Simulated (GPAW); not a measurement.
# SrTe and BaTe: how the bands change down the column

SrTe and BaTe in one structure type (Fm3̄m), both computed with PBE in GPAW. They differ in one element alone, Sr and Ba, which stand in one column of the periodic table. Each panel has its zero at its own valence-band top.

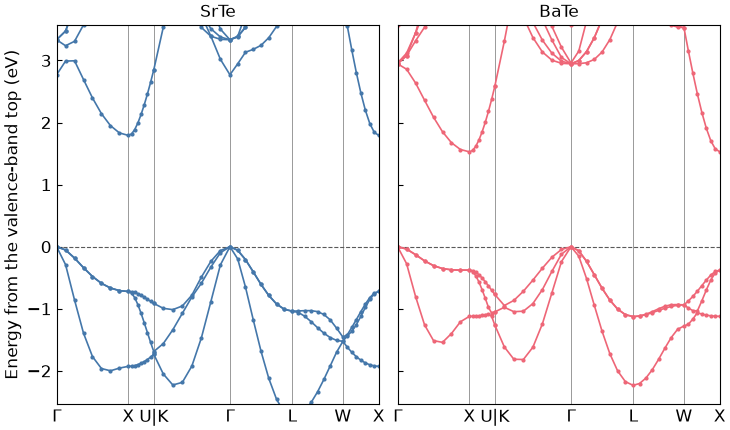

| compound | a (Å) | gap on the path (eV) | kind | valence top | conduction bottom |
| --- | --- | --- | --- | --- | --- |
| SrTe | 6.71 | 1.79 | indirect | Γ | X |
| BaTe | 6.99 | 1.53 | indirect | Γ | X |

From SrTe to BaTe the gap falls, from 1.79 to 1.53 eV. Both gaps are indirect on this path. Spin–orbit coupling is left out, which matters most for the heaviest of them.

Wall times in the study that this comes from, which may hold more runs than are used here (GPAW, PBE, 2 atoms, cutoff 450 eV), on shared hosts:

| run | formula | k-mesh | hardware | wall time |
| --- | --- | --- | --- | --- |
| SCF | SrTe | 6×6×6 | 4 MPI ranks of Arm Neoverse V1 | 5.5 s |
| bands | SrTe | – | 4 MPI ranks of Arm Neoverse V1 | 8.4 s |
| SCF | BaTe | 6×6×6 | 4 MPI ranks of Arm Neoverse V2 | 4.7 s |
| bands | BaTe | – | 4 MPI ranks of Arm Neoverse V2 | 7.2 s |

Each time is that of one step. Some steps read the files of earlier runs, which need not all be listed here.
